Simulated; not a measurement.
# Geometry relaxation of BN

- system: BN (P6₃/mmc, 4 atoms in the cell)
- method: DFT, PBE, plane-wave PAW, default files, scalar-relativistic, frozen cores, no spin polarisation

The structure derives from an entry of the Crystallography Open Database. It belongs to a series of runs on one base structure; here: ions relaxed at fixed cell.

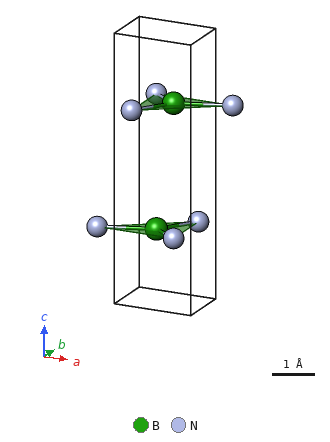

*The input geometry (polyhedral view of the cell of the calculation, seen slightly off an axis; polyhedra are completed across the faces of the cell).*

### Input
```yaml
crystal:
  lattice:
    - [2.54, 0.0, 0.0]
    - [-1.27, 2.1997045256, 0.0]
    - [0.0, 0.0, 6.598]
  atoms:
    - { symbol: B, position: [0.3333333333, 0.6666666667, 0.25] }
    - { symbol: B, position: [0.6666666667, 0.3333333333, 0.75] }
    - { symbol: "N", position: [0.3333333333, 0.6666666667, 0.75] }
    - { symbol: "N", position: [0.6666666667, 0.3333333333, 0.25] }
kpoints:
  mp_grid: { grid: [15, 15, 5] }
scf:
  occupations: { method: fermi_dirac, width: 0.01 }
hamiltonian:
  xc: pbe
  pseudopotentials: { kind: paw, frozen_core: stored }
output:
  forces: true
  stress: true
  populations: true
  efg: { quadrupole_moments_barn: { B: 0.04059, "N": 0.02044 } }
relax:
  f_tol: 0.02
  max_steps: 60
```

Launched with:
```bash
dft run input.yaml --threads 2 --pin off --max-ram 4096MiB --backend cpu --events-out ev --progress --plain --runs-dir out
```

### Output
```
Warning: output.stress: scf.convergence.dr2_threshold = 1e-7 eV (the SCF's general default) is looser than the 4e-10 eV advised for a printed stress (1e-10 eV for each atom of the cell: 4). What an SCF threshold leaves in a stress goes as its square root, and in the free energy as the threshold itself, and one threshold admits the most on a small cell: of the crystals measured, under no hybrid functional and no lock of the moments, on runs that ended without the residual-converged pass, on stresses that held no estimate of that error, the worst erred by over 100 MPa in a component at 1e-7 eV an atom and by under 5 at 1e-10. Every solve of this run answers to scf.convergence.dr2_threshold, and the tensor of one is reported: a single SCF on the reported geometry and on this run's grids (its basis.xc_grid and basis.ecutrho_ratio typed), with scf.convergence.dr2_threshold at 4e-10 eV or tighter, prints it and tightens no other solve. Else set scf.convergence.dr2_threshold to 4e-10 eV or tighter. The threshold is an SCF's pass mark: one that does not reach it within its budget of iterations ends unconverged, or closes short of it on a stop that the run arms, and scf.convergence.dr2_threshold's page says what that costs each kind of run
Engine: dft, aarch64-unknown-linux-gnu
Pseudopotentials: kind: paw
Pseudopotential: B, paw, valence charge 3, recommended cutoff 420 eV (normal), B.paw
Pseudopotential: N, paw, valence charge 5, recommended cutoff 420 eV (normal), N.paw
Functional definition: PBE
  parameter kappa = 0.804
  parameter beta = 0.06672455060314922
  exchange = pbe_x(kappa = kappa, mu = beta*pi^2/3)
  correlation = pbe_c(beta = beta)
Crystal: 4 atoms, lattice volume = 36.865 Å³
Basis set: ecut = 420 eV, 737 PW (Γ), exchange–correlation on 36×36×90 points (8 copies of the dense FFT grid, shifted against one another)
Bands: 12, of which v1, the nominal top of the filled ones, is band 8 counted from 1 (7 counted from 0)
Symmetry: 24 space group operations
Space group: P63/mmc (ITA 194), of the structure as read, at distance tolerance 3.3e-5 Å
k-points: 81 of 1125
Non-local potential: B, projectors of the file, l = 0: 2, l = 1: 2, l = 2: 1
Non-local potential: N, projectors of the file, l = 0: 2, l = 1: 2, l = 2: 1
PAW form: soft (Blöchl's): semilocal exchange-correlation on the pseudo side does not see the compensation charge
PAW one-centre angular grid: B, 110 points (default); XC on 64 Gauss nodes
PAW one-centre angular grid: N, 110 points (default); XC on 64 Gauss nodes
Initial density: superposition of atomic densities (neutral atoms: chi_scale 0, normalization atom), corrected by the library's trained network
Initial wavefunctions: pseudopotential atomic-orbital guess
Functional: x = pbe(κ = 0.804, μ = 0.2195149727645171), c = pbe(β = 0.06672455060314922)
SCF iter   1: F=—  HF=-1084.776001 eV  |F-HF|=—  |Δ(HF+E_count)|=         —  Δρ=1.69e-3  dr2=3.17e-4  ethr=1.77e-3  ⟨swp⟩=6.2  Hψ=6085  notcnv=0
preconditioner: auto → none  [insulator: Δε(μ)=4.196 eV  Ē_g=15.508 eV  σ=0.010 eV  W_gap=1.00  n_scr=4 (ndim 8)  ℏωp=24.5 eV  f_vac=0.020  D(μ)=0.00/eV (n_scr^D=0)  ε∞_Penn≈3.5]
SCF iter   2: F=—  HF=-1084.776957 eV  |F-HF|=—  |Δ(HF+E_count)|=   9.56e-4  Δρ=8.00e-4  dr2=6.12e-5  ethr=1.98e-6  ⟨swp⟩=2.1  Hψ=2549  notcnv=0
SCF iter   3: F=—  HF=-1084.777212 eV  |F-HF|=—  |Δ(HF+E_count)|=   2.55e-4  Δρ=3.91e-4  dr2=1.33e-5  ethr=3.83e-7  ⟨swp⟩=2.0  Hψ=1708  notcnv=0
SCF iter   4: F=—  HF=-1084.777298 eV  |F-HF|=—  |Δ(HF+E_count)|=   8.52e-5  Δρ=2.41e-5  dr2=1.02e-7  ethr=8.31e-8  ⟨swp⟩=2.0  Hψ=1873  notcnv=0
iter 5 did not close the SCF: its close was put off for the readings that it lacked (scf_convergence_deferred on its scf_iter line)
SCF iter   5: F=-1084.777298 eV  HF=-1084.777298 eV  |F-HF|=5.47e-9  |Δ(HF+E_count)|=   2.55e-7  Δρ=7.31e-6  dr2=1.55e-8  ethr=6.39e-10  ⟨swp⟩=2.0  Hψ=1614  notcnv=0
SCF iter   6: F=-1084.777298 eV  HF=-1084.777298 eV  |F-HF|=1.90e-10  |Δ(HF+E_count)|=   2.02e-9  Δρ=1.53e-6  dr2=6.54e-10  ethr=9.70e-11  ⟨swp⟩=1.9  Hψ=3241  notcnv=0
SCF 1 converged in 6 iterations: F = -1084.777298 eV  dr2 = 6.54e-10
  greatest PAW one-centre occupation: 0.792 electrons in one spin orbital (limit 2), on the N atom at site 3 (counted from 0), in its partial waves of l = 0
relax step   1: F+E_penalty+E_count = -1084.77729789 eV  Δ(F+E_penalty+E_count) = +0.000e0 eV  max|allowed force component| = 1.039e-15 eV/Å  Δτ_max = 0.0000 Å  (6 SCF iters, accepted)
NSCF: frozen V_eff on 81 k-points
the band table was solved once a step of the walk had ended and its energy, with any forces and stress, was formed, with the checks that follow a solve (6210 applications of the Hamiltonian). They found nothing against the state; the energy, forces and stress were not computed again (output.eigenvalues in the input reference)
SCF converged after 6 iterations
Free energy (F): -1084.777298 eV
Harris-Foulkes:  -1084.777298 eV  (|F-HF|=1.90e-10)
Internal energy: -1084.777298 eV  (E = F + TS)
E sigma→0 (E₀):  -1084.777298 eV
Fermi energy:    6.707440 eV
--- Per-component energies (eV) ---
  E_band       = -39.227367
  E_kinetic    = 362.697110
  E_local      = -678.251064  (includes V_loc(G=0)·N_el)
  E_nonlocal   = 114.772025
  E_hartree    = 217.107378
  E_xc         = -183.419586
  E_vxc        = -227.511959  (∫ρ·V_xc dr)
  E_paw        = -413.149764  (= ΣΔE_a)
  E_vpaw       = -45.148016  (= ΣTr[D̂ρ^β])
  E_aug_tail   = 0.000209  (compensation charges beyond the density's cutoff)
  E_ewald      = -504.533606
  E_smearing   = -0.000000  (= −TS)
  E_closure    = -0.000000  (closes the sum)
  Σ components = -1084.777298   (vs F -1084.777298, Δ=0.00e0)
--- Forces (eV/Å), atoms counted from 1 ---
  atom   1  B      0.00000000    -0.00000000     0.00000000
  atom   2  B     -0.00000000     0.00000000     0.00000000
  atom   3  N     -0.00000000    -0.00000000     0.00000000
  atom   4  N     -0.00000000     0.00000000     0.00000000
  max |Σ_I F_I| component: 2.78e-17 eV/Å
--- Stress (GPa, compression-positive) ---
      -11.153431       0.000000       0.000000
        0.000000     -11.153431       0.000000
        0.000000       0.000000       3.034912
  P = ⅓ Tr σ = -6.4240 GPa (-64.240 kbar)
--- PAW observables at the nuclei: V_zz in 10²¹ V/m², potentials from the cell's mean, atoms counted from 1 ---
  atom   1  B  V_zz =    +2.845086   η = 0.0000   by run symmetry: allowed   C_q = +2.7923 MHz
            electrostatic potential = -321.742359 V   contact ρ = none
  atom   2  B  V_zz =    +2.845086   η = 0.0000   by run symmetry: allowed   C_q = +2.7923 MHz
            electrostatic potential = -321.742359 V   contact ρ = none
  atom   3  N  V_zz =    -0.871476   η = 0.0000   by run symmetry: allowed   C_q = -0.4307 MHz
            electrostatic potential = -511.763733 V   contact ρ = none
  atom   4  N  V_zz =    -0.871476   η = 0.0000   by run symmetry: allowed   C_q = -0.4307 MHz
            electrostatic potential = -511.763733 V   contact ρ = none
--- Band table (eV; the first three rows and the last of 81) ---
  k-point 0: bands = ["-12.9919", "-12.6787", "-1.4738", "0.7461", "3.1831", "3.1831", "3.2259", "3.2259", "9.8503", "14.7817", "15.7759", "15.7759"]
  k-point 1: bands = ["-12.9637", "-12.7105", "-1.2996", "0.4773", "3.1880", "3.1880", "3.2218", "3.2218", "10.3100", "14.1856", "15.7886", "15.7886"]
  k-point 2: bands = ["-12.8884", "-12.7918", "-0.8173", "-0.1497", "3.1980", "3.1980", "3.2112", "3.2112", "11.4743", "12.9128", "15.8215", "15.8215"]
  k-point 80: bands = ["-9.3288", "-9.3288", "-3.1183", "-3.0634", "-2.5371", "-2.5371", "4.5511", "4.5511", "9.1173", "9.1173", "16.0210", "16.9200"]
--- Relaxed structure (1 steps of the walk, 1 accepted, 0 SCFs on fresh bases) ---
  F+E_penalty+E_count = -1084.77729789 eV   max|allowed force component| = 1.039e-15 eV/Å
  atoms:
    - { symbol: B, position: [0.3333333333333333, 0.6666666666666666, 0.24999999999999997] }
    - { symbol: B, position: [0.6666666666666666, 0.3333333333333333, 0.75] }
    - { symbol: N, position: [0.3333333333333333, 0.6666666666666666, 0.75] }
    - { symbol: N, position: [0.6666666666666666, 0.3333333333333333, 0.24999999999999997] }
--- Löwdin populations: 4 sites ---
  site symbol       q [e]
     0      B      2.6032
     1      B      2.6032
     2      N      5.3405
     3      N      5.3405
  spilling = 0.007047 (of n_electrons = 16.000000)
```

### File populations.tsv
```
# site	symbol	l	j	q
# orbitals = lowdin
# n_electrons = 16.000000
# spilling = 0.007047
0	B	0_2S	-	0.639201
0	B	1_2P	-	1.963963
1	B	0_2S	-	0.639201
1	B	1_2P	-	1.963963
2	N	0_2S	-	1.164763
2	N	1_2P	-	4.175697
3	N	0_2S	-	1.164763
3	N	1_2P	-	4.175697
```

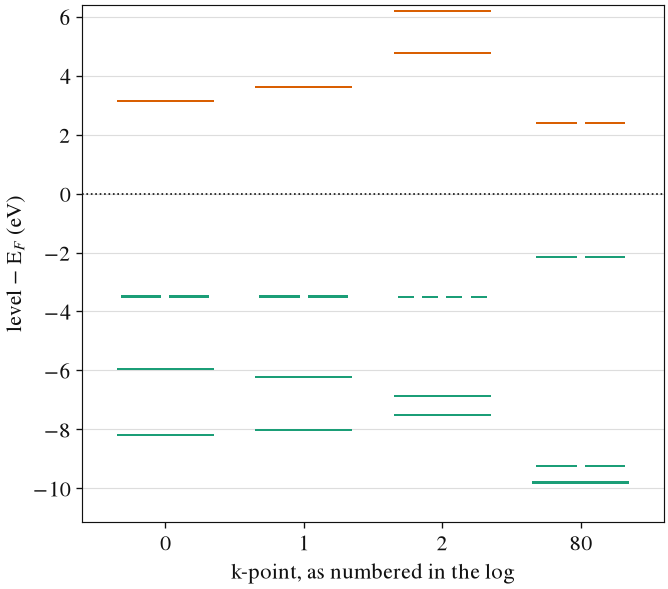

*Kohn–Sham levels near the Fermi level (dotted) at the few k-points that the log prints; levels within 0.02 eV of each other stand side by side.*

Among these points the highest filled and lowest empty levels are 4.57 eV apart; the gap on the full mesh, 4.20 eV, has an edge at a point that isn't printed.

### Key numbers

- outcome: converged
- space group (tolerance 0.01 Å): P6₃/mmc (194)
- electrons treated: 16
- free energy: −1084.7773 eV
- Fermi energy: 6.707 eV
- gap on the k-point mesh: 4.20 eV
- pressure: −6.42 GPa
- final volume: 36.86 Å³
- field gradient V_zz (10²¹ V/m²): B 2.85, B 2.85, N −0.87, N −0.87
- largest force (length of the vector), held atoms and coordinates included: under 0.001 eV/Å
- hardware: 2 threads of Arm Neoverse N1, 54 GiB of memory available, shared host
- wall time: 3 s (CPU time 5.2 s)
- peak memory: 0.33 GiB

### Notes

The input already met the tolerances, so nothing moved. The program warns: the SCF threshold is looser than advised for the printed stress.

### Remarks

The program warns: the SCF threshold is looser than advised for the printed stress.
